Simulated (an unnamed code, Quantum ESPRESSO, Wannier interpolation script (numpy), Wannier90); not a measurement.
# FeNi: anisotropy of the anomalous Hall effect

The moments of FeNi are set along different axes. Does the Hall vector follow them, and does its size change?

Main program and level: unnamed code; PBE, plane waves, spinors with spin–orbit coupling; Wannier interpolation.

**1. The starting structure**

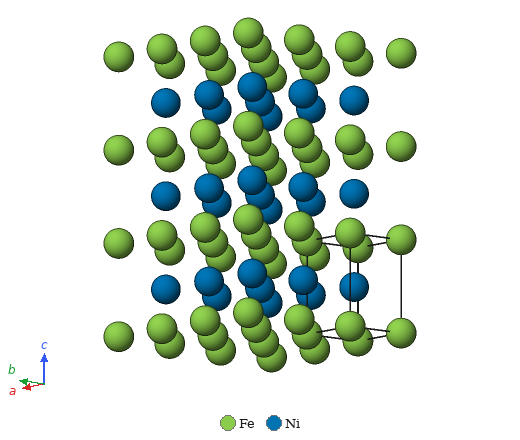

The cell as given, from a free direction (iron green, nickel blue). 3×3×3 cells are drawn. Some periodic images of atoms are drawn too.

As a file:

```cif
data_structure
_symmetry_space_group_name_H-M 'P 1'
_symmetry_Int_Tables_number 1
_cell_length_a 2.5330
_cell_length_b 2.5330
_cell_length_c 3.5820
_cell_angle_alpha 90.000
_cell_angle_beta 90.000
_cell_angle_gamma 90.000
_cell_volume 22.98
loop_
_atom_site_label
_atom_site_type_symbol
_atom_site_fract_x
_atom_site_fract_y
_atom_site_fract_z
_atom_site_occupancy
Fe1 Fe 0.00000 0.00000 0.00000 1
Ni2 Ni 0.50000 0.50000 0.50000 1
```

The cell is taken from the Crystallography Open Database. 

**2. The state with spin–orbit coupling, the unnamed code**

Without spin–orbit coupling the anomalous Hall conductivity of a collinear magnet vanishes, so the run uses two-component states. It also sets the energy scale for the windows of the Wannier step. With the coupling on, the direction of the moments lowers the symmetry and decides which components may be finite. A path through the zone is solved too, as a test for the model.

Starting order: parallel moments, majority spin along (0.00, 0.00, 1.00).

The input, input.yaml:

```yaml
crystal:
  lattice:
    - [2.533, 0.0, 0.0]
    - [0.0, 2.533, 0.0]
    - [0.0, 0.0, 3.582]
  atoms:
    - { symbol: Fe, position: [0.0, 0.0, 0.0], spin: 2.8, spin_axis: [0.0, 0.0, 1.0] }
    - { symbol: Ni, position: [0.5, 0.5, 0.5], spin: 1.0, spin_axis: [0.0, 0.0, 1.0] }
kpoints:
  mp_grid: { grid: [8, 8, 6] }
  band_path:
    path:
      - [0.0, 0.0, 0.0]
      - [0.0, 0.5, 0.0]
      - [0.5, 0.5, 0.0]
      - [0.0, 0.0, 0.0]
      - [0.0, 0.0, 0.5]
      - [0.0, 0.5, 0.5]
    npoints: 15
scf:
  occupations: { method: fermi_dirac, width: 0.05 }
  n_extra_bands: 20
  max_iter: 120
hamiltonian:
  xc: pbe
  pseudopotentials: { kind: nc_fr }
magnetization:
  noncollinear: true
  spin_orbit: true
basis:
  ecutwfc: 1070.0
output:
  write_bands: true
  eigenvalues: true
checkpoint:
  write: ck
```

Run with:

```sh
> dft run input.yaml --threads 2 --pin off --max-ram 6144MiB --backend cpu --events-out ev --progress --plain --runs-dir out
```

Numbers of over 12 decimals in the logs are rounded to 6 here.

What it wrote:

```text
Warning: basis.ecutwfc = 1070 eV is below the records' recommended 1333.357926 eV, and the density's cutoff is lower with it unless basis.ecutrho_ratio is high enough to keep the records' density cutoff: compare with a run at a higher cutoff
scf.n_extra_bands = 20 over 34 filled bands (N_el = 34.0): the run solves 54 bands
Engine: dft, aarch64-unknown-linux-gnu
Pseudopotentials: kind: nc_fr
[...]
k-point 0: bands = [... 30 lower, 17.2703, 17.4056, 17.4850, 17.6672, 18.5150, 19.7913, 19.8681, 20.2617, ... 16 higher]
  k-point 1: bands = [... 30 lower, 17.2266, 17.2298, 17.3139, 17.6772, 18.1749, 18.8254, 19.4533, 19.6146, ... 16 higher]
  k-point 2: bands = [... 30 lower, 16.8660, 17.0107, 17.0436, 17.1582, 17.1654, 17.6991, 18.6746, 19.2287, ... 16 higher]
  k-point 59: bands = [... 30 lower, 17.2803, 17.3474, 17.6887, 18.4590, 19.3883, 20.5331, 25.4970, 25.5480, ... 16 higher]
[key lines of the parts left out:]
SCF converged after 16 iterations
Magnetization: |M| = 3.3966 μB,  M = (+0.0000, +0.0000, +3.3966) μB
Free energy (F): -7975.456747 eV
Fermi energy:    18.004455 eV
```

It took 2.5 min on 2 threads of Arm Neoverse N1, shared host; peak memory 0.61 GiB; 4.9 min of CPU time.

Numbers from this step:

```
Fermi energy  : 18.00 eV
magnetization : 3.397 μB
```

The run ends ferromagnetic, in the typed pattern.

The cutoff lies under the one recommended for these potentials, to save time; total energies need not be converged at it.

**3. The Wannier set**

Hall sums need up to millions of k-points, far too many to solve directly. Wannier functions carry the Hamiltonian from a coarse mesh to any point. States in the frozen window are kept exactly on the mesh, and the wide outer window gives the s and p orbitals states to project on.

Trial orbitals: Fe 4s, Fe 4p, Fe 3d, Ni 4s, Ni 4p and Ni 3d (36 spinor functions). The windows are counted from the Fermi energy of the run before: outer to 48.0 eV above it, frozen to 3.0 eV.

input.yaml, the sections that differ from step 2:

```yaml
kpoints:
  mp_grid: { grid: [8, 8, 6] }
checkpoint:
  read: ck
  post_process_only: true
output:
  wannier:
    kmesh: [5, 5, 4]
    projections:
      - { species: Fe, l: s, shell: 4 }
      - { species: Fe, l: p, shell: 4 }
      - { species: Fe, l: d, shell: 3 }
      - { species: Ni, l: s, shell: 4 }
      - { species: Ni, l: p, shell: 4 }
      - { species: Ni, l: d, shell: 3 }
    seedname: w
    disentanglement:
      window: [9.1, 66.0]
      frozen_window: [9.1, 21.0]
      conv_tol: 1.0e-07
      mix: 1.0
    minimise: true
    conv_tol: 1.0e-05
    max_iter: 1500
    write_tb: true
    ahc: { kmesh: [20, 20, 16], sigma_tolerance_s_per_cm: 10.0 }
# crystal, scf, hamiltonian, magnetization, basis: as in step 2
```

What it wrote:

```text
[...]
Fe: the file doesn't list 4p, so it is added from the neutral free atom
Ni: the file doesn't list 4p, so it is added from the neutral free atom
[...]
Crystal: 2 atoms, lattice volume = 22.982 Å³
Basis set: ecut = 1070 eV, 1875 PW (Γ)
Bands: 54, of which v1, the nominal top of the filled ones, is band 34 counted from 1 (33 counted from 0)
Symmetry: 8 space group operations + 8 with time reversal
[...]
WARN: <dir> 304 periodic images of 292 elements of H(R) lie 4.88e-4 to 1.95e-3 Å beyond their element's nearest image, near the 9.77e-4 Å window within which an element is shared among its images; whether they share it moves the interpolated H(k) by 1.6e-2 eV (Frobenius norm, root mean square over the Brillouin zone); at the model's own mesh points H(k) does not change
[key lines of the parts left out:]
Magnetization: |M| = 3.3966 μB,  M = (-0.0000, +0.0000, +3.3966) μB
Free energy (F): -7975.456747 eV
Fermi energy:    18.004455 eV
```

The job ended after 6.6 min (2 threads; peak memory 1.2 GiB).

This step gave:

```yaml
gauge_invariant_spread: 19.83 Å²
total_spread: 25.31 Å²
line_searches_of_the_spread: 68
subspace_iterations: 53
mean_miss_of_frozen_states_between_mesh_points: 0.006576 eV
```

The run warns that some states missed the solver's threshold; the test on the path below shows whether that reached the model.

**4. Interpolation on dense meshes**

Now the model is summed over the zone. Several meshes show the convergence; the finer ones use the symmetry of the state to skip equivalent points.

A script picks the subspace from the projections, lowers the spread by a short descent, and takes spin and orbital operators from the orthonormalised projections. Pairs of states closer than 0.02 eV are damped in the spin and orbital sums (the key broadening serves the optics alone). Meshes are rounded to multiples of the Wannier mesh, and the results are averaged over the point group, which imposes its zeros and equalities. The tops of the windows are set anew from the energies on the Wannier mesh. Vectors are given as (σ_yz, σ_zx, σ_xy). The axis is that of the majority spin, which the programs print as a positive magnetization (up less down electrons); the magnetic moment of electrons points against their spin, so papers that count along it give the other sign.

The input, berry.in:

```
seed = w
model = projections
fermi_energy = 18.00445
temperature = 200
threads = 2
electrons = 18
moments = -0.000 -0.000 2.657  0.000 0.000 0.724
meshes = 20 20 16  45 45 36  70 70 56
reduce_mesh = true
outer_window = 9.1 64.36
frozen_window = 9.1 21.00
subspace_iterations = 15
spread_steps = 150
start = atomic
broadening = 0.2
plane = -0.5 -0.0 -0.5  1 0 0  0 0 1
plane_points = 61
node_window = 0.2
node_mesh = 14
tight_binding_limit = true
bands_file = bands.tsv
path = 0 0 0  0 0.5 0  0.5 0.5 0  0 0 0  0 0 0.5  0 0.5 0.5
check_window = 1.5
```

Run with:

```sh
> python berry.py berry.in
```

What it wrote:

```text
Wannier interpolation of Berry-phase quantities

 bands 88, functions 36, k-points 100 (5 5 4), neighbours 6
 states in the outer window: 58 to 71; frozen: 20 to 24
 subspace: Omega_I = 20.0271 A^2 after 15 iterations; least singular value of the projections 7.46e-02; spread descent 30 steps; share on the trial orbitals 0.9902
 total spread 32.5940 A^2
   n      centre (A)                     spread (A^2)
   1    0.0000    0.0000    0.0000     1.3694
   2    0.0000    0.0000    0.0000     1.3966
   3    0.0000    0.0000    0.0000     1.5560
   4    0.0000    0.0000    0.0000     1.5925
   5    0.0000    0.0000    0.0000     1.5449
   6    0.0000    0.0000    0.0000     1.5904
[...]
sums are averaged over 16 operations of the point group (8 with time reversal)
 Fermi level of the model for 18 electrons at 200 K: 18.0666 eV (+62 meV from the typed one)

 bands on the path within 1.5 eV of the Fermi level: miss against the run's own, r.m.s. 14.3 meV, largest 107 meV (1459 levels)
 model ready after 25 s

 anomalous Hall conductivity at the Fermi level (S/cm)
   mesh            T = 0: yz          zx          xy    |  T: yz          zx          xy       seconds   points summed
   20   20   16          0.0         0.0      -132.6  |         0.0         0.0      -150.3      16.9      6400
   45   45   36          0.0         0.0      -161.7  |         0.0         0.0      -165.0      19.9      7500
   70   70   56          0.0         0.0      -144.8  |         0.0         0.0      -153.4      74.7     28800
 mesh 20 20 16: spin Hall z:xy x:yz y:zx     101.1     297.7     154.8; orbital    1467.1    2227.5    1804.1; Nernst   0.000   0.000  -0.422
 mesh 45 45 36: spin Hall z:xy x:yz y:zx     123.3     285.1     127.5; orbital    1441.2    2241.8    1793.2; Nernst   0.000   0.000  -0.309
 mesh 70 70 56: spin Hall z:xy x:yz y:zx     108.6     314.3     150.1; orbital    1454.1    2236.9    1796.5; Nernst   0.000   0.000  -0.105
 without the off-diagonal position elements, mesh 45 45 36, at T:         0.0         0.0      -159.2
 largest part removed by the averaging on the shifted mesh 20 20 16 (noise of model and mesh): ahc 28, shc 116, ohc 42

 at the Fermi level, T = 200 K: states below 18.000, density of states 1.333 /eV a cell
 anomalous Nernst conductivity yz zx xy (A/(m K)):     0.000     0.000    -0.105
 plasma energies xx yy zz (eV):    6.619    6.619    6.208
 spin moment of the model (muB):    0.000    0.000    3.376
 orbital moment about the atoms (muB):   0.0000   0.0000   0.1037
 spin Hall conductivity ((hbar/e) S/cm); rows current, columns field
   x         0.0        0.0        0.0
             0.0        0.0      314.3
             0.0     -150.1        0.0
   y         0.0        0.0     -314.3
             0.0        0.0        0.0
           150.1        0.0        0.0
   z         0.0      108.6        0.0
          -108.6        0.0        0.0
             0.0        0.0        0.0
 orbital (atom-centred) Hall conductivity ((hbar/e) S/cm); rows current, columns field
   x         0.0        0.0        0.0
             0.0        0.0     2236.9
             0.0    -1796.5        0.0
   y         0.0        0.0    -2236.9
             0.0        0.0        0.0
          1796.5        0.0        0.0
   z         0.0     1454.1        0.0
         -1454.1        0.0        0.0
             0.0        0.0        0.0
[...]
curvature map on 61 x 61 points: largest |Omega| x y z (A^2)        1.5        0.0      207.6

 touching points of neighbouring bands within 0.2 eV: 6 found (12 s; the search isn't exhaustive)
    k (fractional)              lower band  E-EF (eV)  Chern number
   0.1501  -0.4961   0.0000       17       0.072 line or unresolved
  -0.4961   0.1501   0.0000       17       0.072 line or unresolved
  -0.1500  -0.4977   0.0000       17       0.071 line or unresolved
  -0.4977  -0.1500   0.0000       17       0.071 line or unresolved
   0.1654  -0.4516   0.0000       17       0.146 line or unresolved
  -0.4516   0.1654   0.0000       17       0.146 line or unresolved

 done after 172 s
```

Run time: 2.9 min. Hardware: 2 threads; peak memory 0.43 GiB; 5.1 min of CPU time.

Counting electrons on the dense mesh moves the Fermi energy by +62 meV from the typed one; the mesh and smearing of the self-consistent run and the miss of the model all enter. All sums of the script use the moved value.

The model follows the run's bands within 1.5 eV of the Fermi energy to 14 meV r.m.s. and 107 meV at worst, inside the 50 and 400 meV that were set as limits.

On the meshes from coarse to fine the Hall conductivity along the spin axis at 200 K reads -150, -165 and -153 S/cm. The last step changes it by about 8 %.

On the meshes from coarse to fine the spin Hall component z:xy at 200 K reads 101, 123 and 109 (hbar/e) S/cm. The last step changes it by about 14 %, so the sum is not converged.

T = 200 K, mesh [70, 70, 56]. The anomalous Hall conductivity, xy by shift of the Fermi energy, zero at the neutral filling:

| shift of the Fermi energy (eV) | anomalous Hall conductivity, xy (S/cm) |
| --- | --- |
| -1.4 | 601 |
| -1.2 | -325 |
| -1.0 | -3733 |
| -0.8 | -1710 |
| -0.6 | -760 |
| -0.4 | -717 |
| -0.2 | -310 |
| 0.0 | -153 |
| 0.2 | -61.9 |
| 0.4 | 4.1 |
| 0.6 | -50.4 |
| 0.8 | 386 |
| 1.0 | -278 |
| 1.2 | 544 |
| 1.4 | -121 |

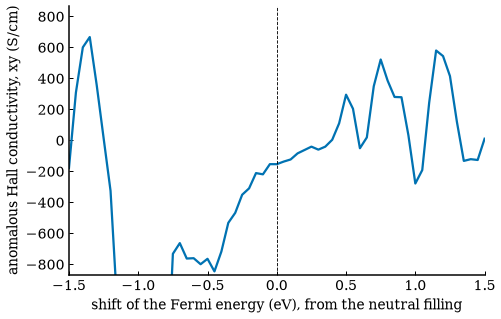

Anomalous Hall conductivity, xy, plotted against shift of the Fermi energy.

T = 200 K, mesh [70, 70, 56]. The spin Hall conductivity, z:xy by shift of the Fermi energy, zero at the neutral filling:

| shift of the Fermi energy (eV) | spin Hall conductivity, z:xy ((hbar/e) S/cm) |
| --- | --- |
| -1.4 | 97.8 |
| -1.2 | 544 |
| -1.0 | 852 |
| -0.8 | 637 |
| -0.6 | 303 |
| -0.4 | 178 |
| -0.2 | 139 |
| 0.0 | 109 |
| 0.2 | 91 |
| 0.4 | 80.8 |
| 0.6 | 288 |
| 0.8 | 405 |
| 1.0 | -64 |
| 1.2 | 280 |
| 1.4 | -114 |

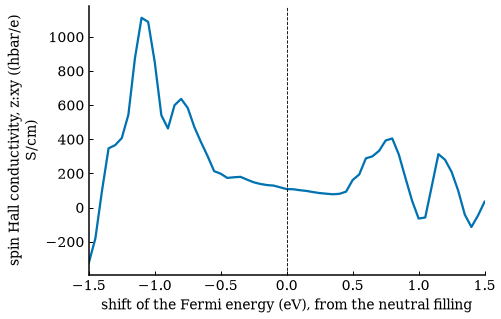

Spin Hall conductivity, z:xy, plotted against shift of the Fermi energy.

**5. SCF on spinors, the unnamed code**

The moments are set along another axis, and the chain is run anew.

Starting order: parallel moments, majority spin along (1.00, 0.00, 0.00).

input.yaml, the sections that differ from step 3:

```yaml
crystal:
  lattice:
    - [2.533, 0.0, 0.0]
    - [0.0, 2.533, 0.0]
    - [0.0, 0.0, 3.582]
  atoms:
    - { symbol: Fe, position: [0.0, 0.0, 0.0], spin: 2.8, spin_axis: [1.0, 0.0, 0.0] }
    - { symbol: Ni, position: [0.5, 0.5, 0.5], spin: 1.0, spin_axis: [1.0, 0.0, 0.0] }
kpoints:
  mp_grid: { grid: [8, 8, 6] }
  band_path:
    path:
      - [0.0, 0.0, 0.0]
      - [0.0, 0.5, 0.0]
      - [0.5, 0.5, 0.0]
      - [0.0, 0.0, 0.0]
      - [0.0, 0.0, 0.5]
      - [0.0, 0.5, 0.5]
    npoints: 15
output:
  write_bands: true
  eigenvalues: true
checkpoint:
  write: ck
# scf, hamiltonian, magnetization, basis: as in step 3
```

Run with:

```sh
> dft run input.yaml --threads 2 --pin off --max-ram 6144MiB --backend cpu --events-out ev --progress --plain --runs-dir out
```

What it wrote:

```text
[...]
Crystal: 2 atoms, lattice volume = 22.982 Å³
Basis set: ecut = 1070 eV, 1875 PW (Γ)
Bands: 54, of which v1, the nominal top of the filled ones, is band 34 counted from 1 (33 counted from 0)
Symmetry: 4 space group operations + 4 with time reversal
[...]
k-points: 100 of 384 (time reversal used)
[...]
k-point 0: bands = [... 30 lower, 17.2793, 17.4455, 17.4625, 17.6542, 18.5155, 19.8272, 19.8306, 20.2638, ... 16 higher]
  k-point 1: bands = [... 30 lower, 17.2042, 17.2715, 17.3027, 17.6706, 18.1755, 18.8272, 19.4472, 19.6492, ... 16 higher]
  k-point 2: bands = [... 30 lower, 16.8395, 17.0083, 17.0492, 17.1340, 17.1861, 17.6976, 18.6705, 19.2617, ... 16 higher]
  k-point 99: bands = [... 30 lower, 17.2796, 17.3476, 17.6888, 18.4591, 19.3884, 20.5326, 25.5508, 25.5513, ... 16 higher]
[key lines of the parts left out:]
SCF converged after 16 iterations
Magnetization: |M| = 3.3964 μB,  M = (+3.3964, -0.0000, -0.0000) μB
Free energy (F): -7975.456647 eV
Fermi energy:    18.004745 eV
```

Elapsed: 3.6 min, on 2 threads; peak memory 0.81 GiB.

Read from the output:

```yaml
fermi_energy: 18.00 eV
magnetization: 3.396 μB
```

The run ends ferromagnetic, in the typed pattern.

**6. Overlaps and projections**

The Wannier step is made anew for this run.

Trial orbitals: Fe 4s, Fe 4p, Fe 3d, Ni 4s, Ni 4p and Ni 3d (36 spinor functions). The windows are counted from the Fermi energy of the run before: outer to 48.0 eV above it, frozen to 3.0 eV.

input.yaml, the sections that differ from step 5:

```yaml
kpoints:
  mp_grid: { grid: [8, 8, 6] }
checkpoint:
  read: ck
  post_process_only: true
output:
  wannier:
    kmesh: [5, 5, 4]
    projections:
      - { species: Fe, l: s, shell: 4 }
      - { species: Fe, l: p, shell: 4 }
      - { species: Fe, l: d, shell: 3 }
      - { species: Ni, l: s, shell: 4 }
      - { species: Ni, l: p, shell: 4 }
      - { species: Ni, l: d, shell: 3 }
    seedname: w
    disentanglement: { window: [9.1, 66.0], frozen_window: [9.1, 21.0] }
# crystal, scf, hamiltonian, magnetization, basis: as in step 5
```

What it wrote:

```text
[...]
Fe: the file doesn't list 4p, so it is added from the neutral free atom
Ni: the file doesn't list 4p, so it is added from the neutral free atom
[...]
Crystal: 2 atoms, lattice volume = 22.982 Å³
Basis set: ecut = 1070 eV, 1875 PW (Γ)
Bands: 54, of which v1, the nominal top of the filled ones, is band 34 counted from 1 (33 counted from 0)
Symmetry: 4 space group operations + 4 with time reversal
[...]
--- Band table (eV; the first three rows and the last of 100) ---
  k-point 0: bands = [... 30 lower, 17.2793, 17.4455, 17.4625, 17.6542, 18.5155, 19.8272, 19.8306, 20.2638, ... 16 higher]
  k-point 1: bands = [... 30 lower, 17.2042, 17.2715, 17.3027, 17.6706, 18.1755, 18.8272, 19.4472, 19.6492, ... 16 higher]
  k-point 2: bands = [... 30 lower, 16.8395, 17.0083, 17.0492, 17.1340, 17.1861, 17.6976, 18.6705, 19.2617, ... 16 higher]
  k-point 99: bands = [... 30 lower, 17.2796, 17.3476, 17.6888, 18.4591, 19.3884, 20.5326, 25.5508, 25.5513, ... 16 higher]
[key lines of the parts left out:]
Magnetization: |M| = 3.3964 μB,  M = (+3.3964, -0.0000, +0.0000) μB
Free energy (F): -7975.456647 eV
Fermi energy:    18.004745 eV
```

Run time: 4.8 min. Hardware: 2 threads; peak memory 1.2 GiB.

The run warns that some states missed the solver's threshold; the test on the path below shows whether that reached the model.

The run wrote the overlaps, projections and energies for the next step.

(Part 1 of 2 ends here.)

[Logs and program files are shortened in this print: banners, set-up blocks, solver, clock and traceback lines can be left out without a mark of their own.]

[Logs are printed without paths, hosts, clocks, repeated set-up lines and the standing remarks that a program may print on its own settings, such as how far it seeks lower states.]

[Hosts, paths, dates, database ids (printed as entryN), source tags and the programs' standing remarks are cut or masked in the printed files.]

[Where a cell is said to come from a database of computed structures, the database is the Materials Project.]

[Lattice constants of own cells that a recipe calls measured were typed without a cited source.]

[This study's Quantum ESPRESSO runs used version 7.5.]
